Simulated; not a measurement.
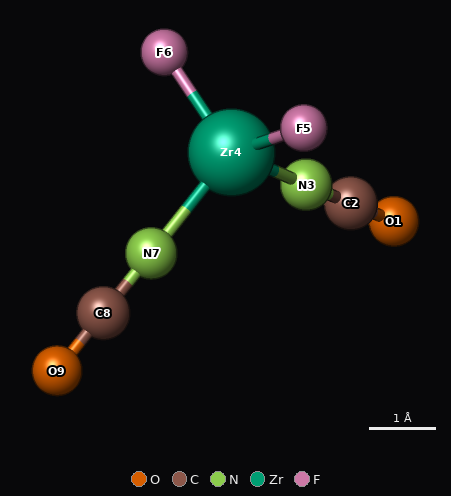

*The input geometry (ball-and-stick view, seen at a tilt; atoms are numbered from 1 in the order of the input). Sticks mark near contacts.*

Molecular dynamics, with input and output: C$_{2}$F$_{2}$N$_{2}$O$_{2}$Zr (part 1 of 2)

System: C$_{2}$F$_{2}$N$_{2}$O$_{2}$Zr, SMILES O=C=[N][Zr]([F])([F])[N]=C=O.
Method: RKS revPBE-d4/def2-SVP.

The geometry comes from this level: PBE0-D4/def2-TZVP. Figures and captions count atoms from 1; the log counts them from 0 in places.

The input:
```yaml
crystal:
  periodic: [false, false, false]
  atoms:
    - {symbol: O, position_ang: [-3.536899, -1.617818, 0.314799]}
    - {symbol: C, position_ang: [-2.607256, -0.931037, 0.205244]}
    - {symbol: N, position_ang: [-1.642298, -0.219231, 0.091617]}
    - {symbol: Zr, position_ang: [-0.029017, 0.988379, -0.099463]}
    - {symbol: F, position_ang: [-0.125865, 1.922983, -1.741219]}
    - {symbol: F, position_ang: [0.003956, 2.234387, 1.323414]}
    - {symbol: N, position_ang: [1.652647, -0.137526, -0.056266]}
    - {symbol: C, position_ang: [2.658045, -0.800300, -0.031189]}
    - {symbol: O, position_ang: [3.626698, -1.439849, -0.006939]}
basis:
  gaussian: {orbitals: def2-SVP}
hamiltonian: {xc: {name: revPBE}, dispersion: d4}
md: {timestep: 0.5 fs, n_steps: 50, ensemble: nve, temperature: 700, initial_velocities: maxwell_boltzmann, seed: 531}
```

Run on 4 threads of Arm Neoverse V1, 23 GiB of memory available, shared host.

Command:
```bash
dft run in.yaml --threads 4 --pin off --events-out ev --progress --plain --max-ram 11315MiB
```

The program's output:
```
Functional definition: revPBE
  name "revPBE"
  cite "Zhang & Yang, Phys. Rev. Lett. 80, 890 (1998) doi:10.1103/PhysRevLett.80.890"
  cite "Perdew, Burke & Ernzerhof, Phys. Rev. Lett. 77, 3865 (1996) doi:10.1103/PhysRevLett.77.3865"
  parameter kappa = 1.245
  parameter beta = 0.06672455060314922
  exchange = pbe_x(kappa = kappa, mu = beta*pi^2/3)
  correlation = pbe_c(beta = beta)
1520 factors; their error is unknown
mean field evaluation 1: about -15839.2619 eV, gradient 9.5e1 eV
mean field evaluation 2: about -15734.4903 eV, gradient 2.4e2 eV
mean field evaluation 4: about -15851.8958 eV, gradient 4.5e1 eV
mean field evaluation 8: about -15856.1468 eV, gradient 5.6e-1 eV
mean field evaluation 16: about -15856.0910 eV, gradient 1.3e-4 eV
mean field -15856.09095940 eV, -582.7005951136 hartree, gradient 1.6e-5 eV, S^2 0.000000; 0 other end points of the search recorded, 0 dependent functions left out
the calculation of the forces begins
reference -15856.09105391 eV, -582.7005985865 hartree; 36, 36 occupied and 107, 107 virtual orbitals, 1520 factors
md step     0: t =     0.00 fs  T =   700.0 K  F+E_penalty+E_count = -15856.72904221 eV  E_kin = 0.633374 eV  conserved = -15856.09566821 eV  (31 SCF iters)
these checks for a lower state are left out or cut short: starts, cluster_reference, orbital_swaps, neighbouring_geometries, increment
1520 factors; their error is unknown
mean field -15856.10425307 eV, -582.7010836467 hartree, gradient 1.4e-5 eV, S^2 0.000000; 0 other end points of the search recorded, 0 dependent functions left out
the calculation of the forces begins
reference -15856.10434754 eV, -582.7010871184 hartree; 36, 36 occupied and 107, 107 virtual orbitals, 1520 factors
md step     1: t =     0.50 fs  T =   714.9 K  F+E_penalty+E_count = -15856.74262844 eV  E_kin = 0.646886 eV  conserved = -15856.09574202 eV  (32 SCF iters)
[... from here on the SCF iterations and repeated set-up lines of each step are left out, up to the last step ...]
md step     2: t =     1.00 fs  T =   726.3 K  F+E_penalty+E_count = -15856.75298455 eV  E_kin = 0.657191 eV  conserved = -15856.09579346 eV  (33 SCF iters)
md step     3: t =     1.50 fs  T =   733.2 K  F+E_penalty+E_count = -15856.75927064 eV  E_kin = 0.663449 eV  conserved = -15856.09582137 eV  (33 SCF iters)
md step     4: t =     2.00 fs  T =   735.2 K  F+E_penalty+E_count = -15856.76101698 eV  E_kin = 0.665189 eV  conserved = -15856.09582757 eV  (32 SCF iters)
md step     5: t =     2.50 fs  T =   731.9 K  F+E_penalty+E_count = -15856.75809808 eV  E_kin = 0.662283 eV  conserved = -15856.09581548 eV  (33 SCF iters)
md step     6: t =     3.00 fs  T =   723.8 K  F+E_penalty+E_count = -15856.75068012 eV  E_kin = 0.654891 eV  conserved = -15856.09578917 eV  (33 SCF iters)
md step     7: t =     3.50 fs  T =   711.1 K  F+E_penalty+E_count = -15856.73915935 eV  E_kin = 0.643407 eV  conserved = -15856.09575230 eV  (33 SCF iters)
md step     8: t =     4.00 fs  T =   694.5 K  F+E_penalty+E_count = -15856.72410539 eV  E_kin = 0.628398 eV  conserved = -15856.09570768 eV  (34 SCF iters)
md step     9: t =     4.50 fs  T =   674.8 K  F+E_penalty+E_count = -15856.70621609 eV  E_kin = 0.610559 eV  conserved = -15856.09565707 eV  (34 SCF iters)
md step    10: t =     5.00 fs  T =   652.8 K  F+E_penalty+E_count = -15856.68628573 eV  E_kin = 0.590684 eV  conserved = -15856.09560210 eV  (33 SCF iters)
md step    11: t =     5.50 fs  T =   629.6 K  F+E_penalty+E_count = -15856.66518024 eV  E_kin = 0.569636 eV  conserved = -15856.09554416 eV  (34 SCF iters)
md step    12: t =     6.00 fs  T =   606.0 K  F+E_penalty+E_count = -15856.64381499 eV  E_kin = 0.548330 eV  conserved = -15856.09548476 eV  (33 SCF iters)
md step    13: t =     6.50 fs  T =   583.2 K  F+E_penalty+E_count = -15856.62312911 eV  E_kin = 0.527703 eV  conserved = -15856.09542605 eV  (34 SCF iters)
md step    14: t =     7.00 fs  T =   562.2 K  F+E_penalty+E_count = -15856.60405200 eV  E_kin = 0.508681 eV  conserved = -15856.09537064 eV  (34 SCF iters)
md step    15: t =     7.50 fs  T =   543.9 K  F+E_penalty+E_count = -15856.58746180 eV  E_kin = 0.492140 eV  conserved = -15856.09532150 eV  (34 SCF iters)
md step    16: t =     8.00 fs  T =   529.2 K  F+E_penalty+E_count = -15856.57413754 eV  E_kin = 0.478856 eV  conserved = -15856.09528186 eV  (34 SCF iters)
md step    17: t =     8.50 fs  T =   518.8 K  F+E_penalty+E_count = -15856.56470747 eV  E_kin = 0.469453 eV  conserved = -15856.09525412 eV  (34 SCF iters)
md step    18: t =     9.00 fs  T =   513.2 K  F+E_penalty+E_count = -15856.55960260 eV  E_kin = 0.464360 eV  conserved = -15856.09524218 eV  (35 SCF iters)
md step    19: t =     9.50 fs  T =   512.5 K  F+E_penalty+E_count = -15856.55901038 eV  E_kin = 0.463763 eV  conserved = -15856.09524739 eV  (34 SCF iters)
md step    20: t =    10.00 fs  T =   516.8 K  F+E_penalty+E_count = -15856.56284612 eV  E_kin = 0.467575 eV  conserved = -15856.09527105 eV  (34 SCF iters)
md step    21: t =    10.50 fs  T =   525.4 K  F+E_penalty+E_count = -15856.57073469 eV  E_kin = 0.475422 eV  conserved = -15856.09531230 eV  (34 SCF iters)
md step    22: t =    11.00 fs  T =   537.8 K  F+E_penalty+E_count = -15856.58201456 eV  E_kin = 0.486644 eV  conserved = -15856.09537037 eV  (33 SCF iters)
md step    23: t =    11.50 fs  T =   552.9 K  F+E_penalty+E_count = -15856.59575807 eV  E_kin = 0.500316 eV  conserved = -15856.09544242 eV  (34 SCF iters)
md step    24: t =    12.00 fs  T =   569.5 K  F+E_penalty+E_count = -15856.61081625 eV  E_kin = 0.515292 eV  conserved = -15856.09552442 eV  (34 SCF iters)
md step    25: t =    12.50 fs  T =   586.1 K  F+E_penalty+E_count = -15856.62588472 eV  E_kin = 0.530274 eV  conserved = -15856.09561119 eV  (34 SCF iters)
md step    26: t =    13.00 fs  T =   601.1 K  F+E_penalty+E_count = -15856.63958977 eV  E_kin = 0.543893 eV  conserved = -15856.09569633 eV  (34 SCF iters)
md step    27: t =    13.50 fs  T =   613.2 K  F+E_penalty+E_count = -15856.65059126 eV  E_kin = 0.554819 eV  conserved = -15856.09577265 eV  (34 SCF iters)
md step    28: t =    14.00 fs  T =   621.0 K  F+E_penalty+E_count = -15856.65769561 eV  E_kin = 0.561863 eV  conserved = -15856.09583249 eV  (34 SCF iters)
md step    29: t =    14.50 fs  T =   623.4 K  F+E_penalty+E_count = -15856.65997109 eV  E_kin = 0.564101 eV  conserved = -15856.09586986 eV  (34 SCF iters)
md step    30: t =    15.00 fs  T =   620.0 K  F+E_penalty+E_count = -15856.65684843 eV  E_kin = 0.560969 eV  conserved = -15856.09587950 eV  (34 SCF iters)
md step    31: t =    15.50 fs  T =   610.4 K  F+E_penalty+E_count = -15856.64819922 eV  E_kin = 0.552340 eV  conserved = -15856.09585922 eV  (34 SCF iters)
md step    32: t =    16.00 fs  T =   595.2 K  F+E_penalty+E_count = -15856.63437215 eV  E_kin = 0.538563 eV  conserved = -15856.09580948 eV  (34 SCF iters)
md step    33: t =    16.50 fs  T =   575.2 K  F+E_penalty+E_count = -15856.61618032 eV  E_kin = 0.520446 eV  conserved = -15856.09573438 eV  (34 SCF iters)
md step    34: t =    17.00 fs  T =   551.7 K  F+E_penalty+E_count = -15856.59483231 eV  E_kin = 0.499191 eV  conserved = -15856.09564170 eV  (34 SCF iters)
md step    35: t =    17.50 fs  T =   526.4 K  F+E_penalty+E_count = -15856.57181033 eV  E_kin = 0.476269 eV  conserved = -15856.09554147 eV  (34 SCF iters)
md step    36: t =    18.00 fs  T =   500.9 K  F+E_penalty+E_count = -15856.54871127 eV  E_kin = 0.453266 eV  conserved = -15856.09544492 eV  (34 SCF iters)
md step    37: t =    18.50 fs  T =   477.1 K  F+E_penalty+E_count = -15856.52707170 eV  E_kin = 0.431710 eV  conserved = -15856.09536207 eV  (34 SCF iters)
md step    38: t =    19.00 fs  T =   456.3 K  F+E_penalty+E_count = -15856.50820733 eV  E_kin = 0.412906 eV  conserved = -15856.09530099 eV  (34 SCF iters)
md step    39: t =    19.50 fs  T =   439.7 K  F+E_penalty+E_count = -15856.49308980 eV  E_kin = 0.397824 eV  conserved = -15856.09526571 eV  (36 SCF iters)
md step    40: t =    20.00 fs  T =   427.7 K  F+E_penalty+E_count = -15856.48228217 eV  E_kin = 0.387026 eV  conserved = -15856.09525643 eV  (34 SCF iters)
md step    41: t =    20.50 fs  T =   420.7 K  F+E_penalty+E_count = -15856.47593567 eV  E_kin = 0.380666 eV  conserved = -15856.09527003 eV  (34 SCF iters)
md step    42: t =    21.00 fs  T =   418.4 K  F+E_penalty+E_count = -15856.47383875 eV  E_kin = 0.378538 eV  conserved = -15856.09530121 eV  (34 SCF iters)
md step    43: t =    21.50 fs  T =   420.1 K  F+E_penalty+E_count = -15856.47549839 eV  E_kin = 0.380154 eV  conserved = -15856.09534424 eV  (34 SCF iters)
md step    44: t =    22.00 fs  T =   425.3 K  F+E_penalty+E_count = -15856.48022896 eV  E_kin = 0.384835 eV  conserved = -15856.09539415 eV  (34 SCF iters)
md step    45: t =    22.50 fs  T =   433.0 K  F+E_penalty+E_count = -15856.48722873 eV  E_kin = 0.391781 eV  conserved = -15856.09544793 eV  (34 SCF iters)
md step    46: t =    23.00 fs  T =   442.2 K  F+E_penalty+E_count = -15856.49563158 eV  E_kin = 0.400128 eV  conserved = -15856.09550352 eV  (34 SCF iters)
md step    47: t =    23.50 fs  T =   452.0 K  F+E_penalty+E_count = -15856.50453721 eV  E_kin = 0.408977 eV  conserved = -15856.09555998 eV  (34 SCF iters)
md step    48: t =    24.00 fs  T =   461.3 K  F+E_penalty+E_count = -15856.51302751 eV  E_kin = 0.417411 eV  conserved = -15856.09561658 eV  (34 SCF iters)
md step    49: t =    24.50 fs  T =   469.2 K  F+E_penalty+E_count = -15856.52018254 eV  E_kin = 0.424511 eV  conserved = -15856.09567136 eV  (34 SCF iters)
these checks for a lower state are left out or cut short: starts, cluster_reference, orbital_swaps, neighbouring_geometries, increment
1520 factors; their error is unknown
mean field evaluation 416: about -15855.9090 eV, gradient 1.3e-5 eV
mean field -15855.90901916 eV, -582.6939089330 hartree, gradient 1.4e-5 eV, S^2 0.000000; 0 other end points of the search recorded, 0 dependent functions left out
the calculation of the forces begins
reference -15855.90911333 eV, -582.6939123936 hartree; 36, 36 occupied and 107, 107 virtual orbitals, 1520 factors
1520 factors; their error is unknown
mean field -15855.90901916 eV, -582.6939089330 hartree, gradient 1.4e-5 eV, S^2 0.000000; 1 other end points of the search recorded, 0 dependent functions left out
the calculation of the forces begins
reference -15855.90911333 eV, -582.6939123936 hartree; 36, 36 occupied and 107, 107 virtual orbitals, 1520 factors
md step    50: t =    25.00 fs  T =   474.6 K  F+E_penalty+E_count = -15856.52511023 eV  E_kin = 0.429389 eV  conserved = -15856.09572143 eV  (34 SCF iters)
```

The run behind this (9 atoms in its input) took 93 s (wall time) on 4 threads of Arm Neoverse V1. The machine was shared with other jobs. The program was a development build.
